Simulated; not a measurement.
# The substitutional impurity Te_O in SnO2 (P4_2/mnm) at charge +1, part 2 of 2

How does the lattice of SnO2 (P4_2/mnm) respond to Te_O at charge +1, and which states lie at the filling edge? The model is a cell of 72 host atoms with 1 O taken out and 1 Te put in.

Plane-wave PAW DFT, r2SCAN; relaxation and single points of a defect supercell at fixed charge in a uniform background.

So far: The structure; Relaxing the atoms, r2SCAN.

**2. Relaxing the atoms, r2SCAN (continued)**

Level of this step: plane-wave PAW DFT, r2SCAN; relaxation of all atoms of a defect supercell at fixed charge in a uniform background; PAW set soft_1.

The steps of the relaxation:

```
step  energy less that of the first step (eV)  largest force component (eV/Å)
   1                                   0.0000                         18.6087
   2                                  -8.5410                          7.4763
   3                                 -12.1464                          2.0365
   4                                 -13.1080                          0.7530
   5                                 -13.2309                          0.3024
   6                                 -13.3065                          0.3831
   7                                 -13.3500                          0.3108
   8                                 -13.3847                          0.2257
   9                                 -13.4033                          0.1372
  10                                 -13.4171                          0.2369
  11                                 -13.4829                          0.5253
  12                                 -13.6311                          0.5813
  13                                 -13.7231                          0.7801
  14                                 -13.6871                          0.8875
  15                                 -13.7884                          0.3813
  16                                 -13.8013                          0.3360
  17                                 -13.8099                          0.0478
  18                                 -13.8104                          0.0449
  19                                 -13.8102                          0.0601
  20                                 -13.8108                          0.0203
  21                                 -13.8108                          0.0048
```

Relaxation steps 14, 19 were tried and not accepted.

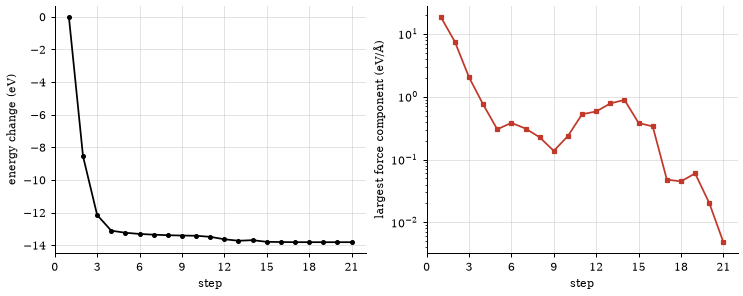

Energy and largest force along the relaxation.

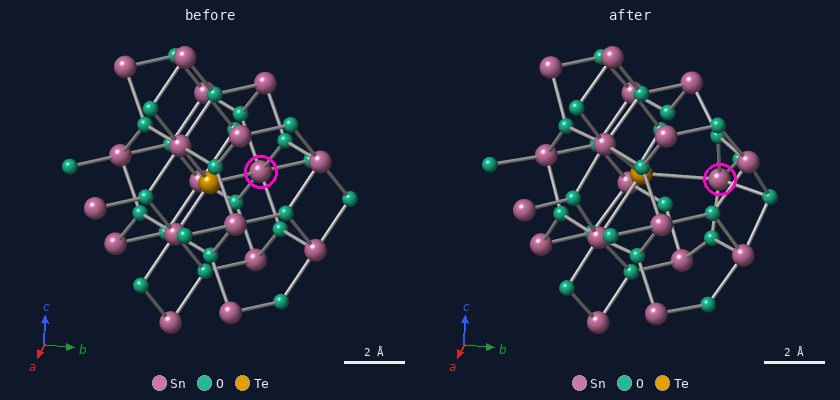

Before and after: the atoms that start within 5 Å of the centre. Sn25, which moves most, is ringed if it is among them.

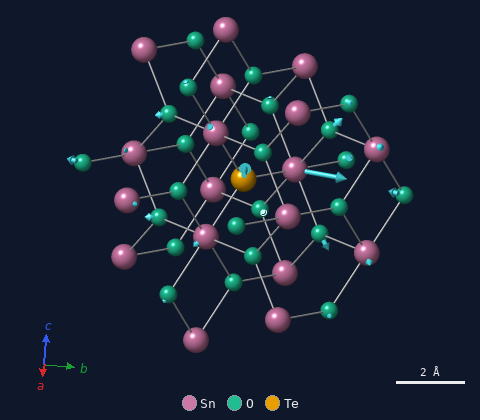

Displacements in the relaxation from the typed sites near the centre, exaggerated, the mean shift taken out; the longest in the cell stands for 1.17 Å.

The atoms that moved most (Å, from the sites as typed, ahead of the random displacement, the mean shift of all atoms taken out):

```
atom      dx      dy      dz  length
Sn25   0.287   1.134  -0.006   1.170
Te28  -0.797   0.002   0.038   0.798
 O36   0.058   0.192   0.250   0.320
 O10  -0.159  -0.272  -0.003   0.316
 O30   0.076   0.171  -0.248   0.311
 O12   0.085  -0.201   0.010   0.219
 O18   0.080  -0.190  -0.018   0.207
Sn44   0.163   0.050  -0.089   0.192
```

The largest force component ends at 0.0048 eV/Å, within the tolerance of 0.02 eV/Å. The energy fell by 13.81 eV, counted from the randomly displaced start.

Neighbours of Te28 at the end:

```
atom  distance (Å)
 O35         2.352
 O29         2.498
Sn25         2.615
Sn68         2.656
Sn62         2.698
  O9         2.845
 O18         3.018
 O12         3.073
```

**3. Single point**

The relaxed structure is kept and the sampling changed to a 2×2×2 shifted mesh. This run also reports how far each state near the gap is spread, and the spin density at the nuclei.

The sampling is now a 2×2×2 shifted mesh.

qp1_M1.point/input.yaml

```yaml
crystal:
  checkpoint: "../qp1_M1.relax.run"
  host: checkpoint
total_charge: 1
basis:
  ecutwfc: 500
  xc_grid: 2
hamiltonian:
  xc: r2scan
  pseudopotentials: { kind: paw, paw: { folder: soft_1 } }
kpoints:
  mp_grid: { grid: [2, 2, 2], shift: [0.5, 0.5, 0.5] }
magnetization:
  spin_polarized: true
  initial_magnetization: 1
  spin_locking: { lock_magnetization: hard }
scf:
  occupations: { method: fermi_dirac, width: 0.01 }
  max_iter: 60
output:
  forces: true
  eigenvalues: true
  charged_corrections:
    epsilon: [4.6, 4.6, 4.91]
    static_epsilon: [13.48, 13.48, 10.42]
    defect_position: [0.402971, 0.597029, 0.5]
  eigenstates: { localisation: true }
  populations: true
  efg: {}
checkpoint:
  read: "../qp1_M1.relax.run"
  write: "../qp1_M1.point.run"
  compress: false
  write_wavefunctions: false
  write_every: 100000
```

Command:

```
$ dft run input.yaml --threads 4 --pin off --max-ram 15073MiB --backend cpu --events-out ev --progress --plain --runs-dir out
```

Numbers of over 12 decimals in the logs are rounded to 6 here.

What it wrote:

```text
[...]
crystal.checkpoint: the structure is that of <dir>, a `relax` run, at its step 21: its result, under r2scan at a charge of 1 e; 72 atoms read, 0 with a starting moment; crystal.structure_sha256 for this input is
Sn, Te: output.efg is read without spin–orbit coupling, which moves field gradients at and beside such atoms by some per cent and up to a factor of two; PAW files take it under magnetization.noncollinear and magnetization.spin_orbit
[...]
Crystal: 72 atoms, lattice volume = 869.415 Å³
Basis set: ecut = 500 eV, 22119 PW (Γ), exchange–correlation on 144×144×144 points (8 copies of the dense FFT grid, shifted against one another)
Bands: 389, of which v1, the nominal top of the filled ones, is band 317 counted from 1 (316 counted from 0)
Symmetry: 1 space group operations
[...]
k-points: 4 of 8 (time reversal used)
[...]
Stability of the state it starts from, as read at its close in the collinear treatment: not read, because the mixer in use, unlike msr1, does not test its closes by its own steps (another_mixer); its run was given moments
Starting moments: Σ|m| = 1 μB on 72 of 72 sites; this step starts from the density that it was given
[...]
SCF iter   8: F=-178662.059579 eV  HF=-178662.059579 eV  |F-HF|=1.05e-8  |Δ(HF+E_count)|=   6.38e-8  Δρ=1.43e-6 (↑1.43e-6 ↓1.40e-6)  dr2=4.41e-8  dr2_τ=5.01e-10  dr2_m=1.51e-10  M=1.000 μB ∫|m|=1.177 μB  ethr=1.58e-11  ⟨swp⟩=8.5  Hψ=12284  notcnv=0
SCF 1 converged in 8 iterations: F = -178662.059579 eV  dr2 = 4.41e-8
[...]
this state was not tested for a lower state beside it, because the mixer in use, unlike msr1, does not test its closes by its own steps (another_mixer; see scf.mixing.algorithm and scf.lower_state_search)
SCF converged after 8 iterations
Magnetization: 1.0000 μB (317.0000 up, 316.0000 down)
Absolute magnetization: 1.1865 μB (∫|ρ↑−ρ↓|, with the PAW one-centre terms)
[...]
Per-site moments (μB) at R_I (Å): [(-3.756445964505683e-5, 0.846479), (0.000139195, 0.842019), (-9.070820090003173e-5, 0.847720), [... 69 left out ...]
Free energy (F): -178662.059579 eV
[...]
Internal energy: -178662.059579 eV  (E = F + TS)
E sigma→0 (E₀):  -178662.059579 eV
Fermi energy:    11.051996 (↑ 11.462143, ↓ 11.050943) eV
[...]
--- Forces (eV/Å), atoms counted from 1 ---
  atom   1  Sn     0.00087451     0.00291948     0.00388879
  atom   2  Sn    -0.00124831     0.00111969    -0.00425370
  [... 9 atoms left out ...]
  atom  12  O     -0.00618302    -0.01944687     0.00315745
  [... 5 atoms left out ...]
  atom  18  O      0.00438607     0.01469541    -0.00134762
  [... 6 atoms left out ...]
  atom  25  Sn    -0.00188642     0.01566155     0.00910880
  [... 2 atoms left out ...]
  atom  28  Te     0.00192213    -0.00092766    -0.02723316
  [... 6 atoms left out ...]
  atom  35  O     -0.00187668    -0.00661590    -0.01123911
  [... 9 atoms left out ...]
  atom  45  O     -0.00526754     0.00438125     0.01243620
  [... 16 atoms left out ...]
  atom  62  Sn    -0.01587708     0.01069838    -0.00661087
  [... 2 atoms left out ...]
  atom  65  O      0.00631874     0.00767866     0.00082287
  [... 2 atoms left out ...]
  atom  68  Sn     0.00693015    -0.01103304     0.01940871
  [... 2 atoms left out ...]
  atom  71  O     -0.00366906    -0.00084760    -0.00924177
  [... 1 atom left out ...]
  max |Σ_I F_I| component: 2.21e-3 eV/Å
--- PAW observables at the nuclei: V_zz in 10²¹ V/m², potentials from the cell's mean, atoms counted from 1 ---
  [... 22 lines on atoms farther from the defect left out ...]
  atom  12  O  V_zz =   -10.152147   η = 0.2341   by run symmetry: allowed
            electrostatic potential = -627.547998 V   contact ρ = 2156.005577 e/Å³   contact ρ_s (e/Å³): all electrons +0.001590, valence +0.012036
  [... 10 lines on atoms farther from the defect left out ...]
  atom  18  O  V_zz =    -9.732299   η = 0.2784   by run symmetry: allowed
[...]
atom  25  Sn V_zz =   +11.419088   η = 0.2074   by run symmetry: allowed
[...]
atom  28  Te V_zz =   +43.920412   η = 0.3041   by run symmetry: allowed
[...]
atom  35  O  V_zz =    -8.983686   η = 0.4365   by run symmetry: allowed
[...]
atom  45  O  V_zz =   -10.727632   η = 0.1423   by run symmetry: allowed
[...]
atom  62  Sn V_zz =    -9.428134   η = 0.1843   by run symmetry: allowed
[...]
atom  65  O  V_zz =   -10.180441   η = 0.0911   by run symmetry: allowed
[...]
atom  68  Sn V_zz =   -13.472872   η = 0.1119   by run symmetry: allowed
[...]
atom  71  O  V_zz =   -10.084613   η = 0.0489   by run symmetry: allowed
[...]
F Makov-Payne    = n/a  (the rows are of the electrons' constant alone; dft place-levels tells what screens the charge)
[...]
--- Band table (eV; the first three rows and the last of 8) ---
[...]
[... further k-points left out ...]
--- Löwdin populations: 72 sites ---
  site symbol       q [e]    m [muB]
     0     Sn     12.1380    -0.0002
     1     Sn     12.1259     0.0002
  [... 9 atoms left out ...]
    11      O      6.8656     0.0058
  [... 5 atoms left out ...]
    17      O      6.8668     0.0083
  [... 6 atoms left out ...]
    24     Sn     12.3797    -0.0112
  [... 2 atoms left out ...]
    27     Te     15.3879     0.4863
  [... 6 atoms left out ...]
    34      O      6.8419     0.1826
  [... 9 atoms left out ...]
    44      O      6.8506     0.0310
  [... 16 atoms left out ...]
    61     Sn     12.3961     0.0544
  [... 2 atoms left out ...]
    64      O      6.8576     0.0288
  [... 2 atoms left out ...]
    67     Sn     12.4216     0.0026
  [... 2 atoms left out ...]
    70      O      6.8621     0.0107
  [... 1 atom left out ...]
  spilling = 0.005092 (of n_electrons = 633.000000)
```

Wall time 7.7 min (4 threads of Arm Neoverse V1, shared host); peak memory 8.1 GiB; 30 min of CPU time.

Under r2SCAN at a 2×2×2 shifted mesh the largest force component on this structure is 0.03 eV/Å.

States next to the filling edge at the first k-point, on the run's own zero (eigenstates.tsv). The participation number counts the atoms that a state is spread over, of 72; bands count from 0.

```
spin  band  energy (eV)  occupation  participation  largest share on  share
down   310        8.872        1.00           24.8               O41   0.08
down   311        8.916        1.00           22.9                O6   0.13
down   312        8.935        1.00           13.8               O29   0.22
down   313        9.198        1.00           34.6               O29   0.06
down   314        9.817        1.00            9.3              Te28   0.26
down   315       10.613        1.00            7.9              Te28   0.28
down   316       11.508        0.00            6.4              Te28   0.34
down   317       12.347        0.00           62.4              Te28   0.05
down   318       13.768        0.00           40.5              Sn25   0.08
down   319       13.878        0.00           60.3               Sn7   0.04
down   320       14.037        0.00           55.1              Sn25   0.04
  up   311        8.891        1.00           24.4               O41   0.12
  up   312        8.911        1.00           20.2               O29   0.12
  up   313        9.174        1.00           35.3                O6   0.05
  up   314        9.666        1.00            9.2              Te28   0.26
  up   315       10.416        1.00            7.9              Te28   0.29
  up   316       10.614        1.00            6.2              Te28   0.34
  up   317       12.306        0.00           66.1              Te28   0.03
  up   318       13.742        0.00           39.7              Sn25   0.09
  up   319       13.853        0.00           59.6               Sn7   0.04
  up   320       13.995        0.00           55.7              Sn25   0.04
  up   321       14.348        0.00           36.1              Sn25   0.09
```

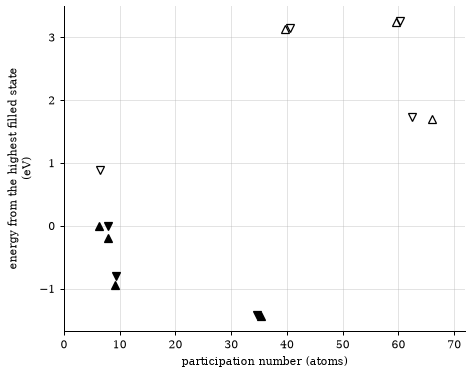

States next to the filling edge at the first k-point: energy against spread. Filled marks are occupied, open marks empty; triangles up and down are the spins.

Under r2SCAN at the first k-point of a 2×2×2 shifted mesh, the highest filled state is spin up, spread over 6 of 72 atoms, and the lowest empty one, 0.89 eV above it, is spin down, spread over 6 of 72 atoms.

Valence electrons by atom (Löwdin), nearest atoms first, with the excess over far atoms of the same element, which can also hold differences between inequivalent host sites (the log counts sites from 0):

```
atom  distance from the centre (Å)  electrons  excess
Te28                          0.79     15.388       -
Sn62                          2.22     12.396   0.268
Sn68                          2.22     12.422   0.294
 O45                          2.64      6.851  -0.010
Sn25                          2.84     12.380   0.252
 O65                          2.90      6.858  -0.003
 O71                          2.94      6.862   0.001
 O35                          2.98      6.842  -0.019
```

The largest moments in the atoms' spheres: Te28 0.19, O35 0.17, O29 0.08, O9 0.06, O45 0.03, O65 0.03 μB.

Isotropic hyperfine couplings from the contact spin densities (Fermi contact term with core polarisation, no dipolar part), the largest:

```
atom  isotope  distance from the centre (Å)  contact spin density (e/Å³)  A (MHz)
Te28    125Te                          0.79                         20.2  -4264.9
Sn62    119Sn                          2.22                         5.04  -1251.0
Sn25    119Sn                          2.84                        -1.17    291.3
Sn43    119Sn                          4.67                        0.673   -167.1
 O35      17O                          2.98                        0.925    -83.1
Sn55    119Sn                          4.83                        0.329    -81.6
Sn32    119Sn                          4.27                       -0.278     69.1
Sn19    119Sn                          3.82                       -0.208     51.6
Sn26    119Sn                          4.26                       -0.170     42.2
 O45      17O                          2.64                        0.406    -36.5
```

From the caveats of place-levels on the r2SCAN run of this state at a 2×2×2 shifted mesh, each cut to its opening words:

- charge +1 (1 μB): it parts from the run at its places by a charge that spreads by about 1.8 Å along one vector (1.6 Å or more is wide), by the spins about the atoms, where the [...]
- charge +1 (1 μB): its alignment with the host at atomic sites is doubtful: the mean over the far sites moves by -0.1046 eV from their farther parts to their nearer, more than [...]
- charge +1 (1 μB): its displacements don't fall off away from the defect: farther atoms stand 0.061 Å off the host's places
- charge +1 (1 μB): flagged: stability check not made

**4. What came out**

| Property | Result |
| --- | --- |
| charge | +1 |
| total moment | 1.00 μB, locked in the input |
| energy gained in the first finished relaxation of this state as set up | 13.81 eV, from the randomly displaced start |
| largest displacement from the ideal sites | 1.17 Å |
| neighbours of Te28 | O 2.35, O 2.50, Sn 2.61, Sn 2.66, Sn 2.70, O 2.84 Å |
| correction by place-levels, image charge and alignment (r2SCAN) | 0.54 eV |
| move of Te28 off its site | 0.80 Å |
| highest filled state at the first k-point | spin up, spread over 6 of 72 atoms |
| lowest empty state at the first k-point | 0.89 eV above it, spin down, spread over 6 of 72 atoms |
| largest moment in an atom's sphere | 0.19 μB on Te28 |
| largest contact hyperfine coupling | -4265 MHz (125Te, Te28) |

**Reading.** At charge +1 the cell relaxes by 13.81 eV from its start (a figure that depends in part on that start) in its first finished relaxation; after the last one (r2SCAN) atoms stand up to 1.17 Å from the ideal sites; at the first k-point the highest filled state is spread over 6 of 72 atoms and the lowest empty one lies 0.89 eV above it. place-levels (r2SCAN) holds charge +1 at 1 μB, and puts (+1/0) at 1.57 eV above the valence top, with a gap of 1.80 eV. The energy fell by 13.811 eV from the randomly displaced start; against the sites as typed, Sn25 ends farthest off, by 1.17 Å, once the mean shift is taken out. Te28 ends 0.79 Å from where it was put, so the defect's name tells the start alone. Against a neutral run at the same places, place-levels reads the difference in charge as wide (1.83 Å where it is widest against the cell, wide from 1.65 Å); the carrier so read can be that of either run. Limits: r2SCAN makes the gap too small and tends to spread out bound carriers; spin–orbit coupling, which can matter with heavy atoms, is left out.

[Logs are printed without paths, hosts, clocks, repeated set-up lines and the standing remarks that a program may print on its own settings, such as how far it seeks lower states.]

[Hosts, paths, dates, database ids (printed as entryN), source tags and the programs' standing remarks are cut or masked in the printed files.]

[A defect's name tells the site on which it was built; relaxed atoms can leave that site.]

[For some hosts the program warned that the k-mesh of the response run may be too coarse for force constants and the static dielectric constant; such warnings are not shown here.]
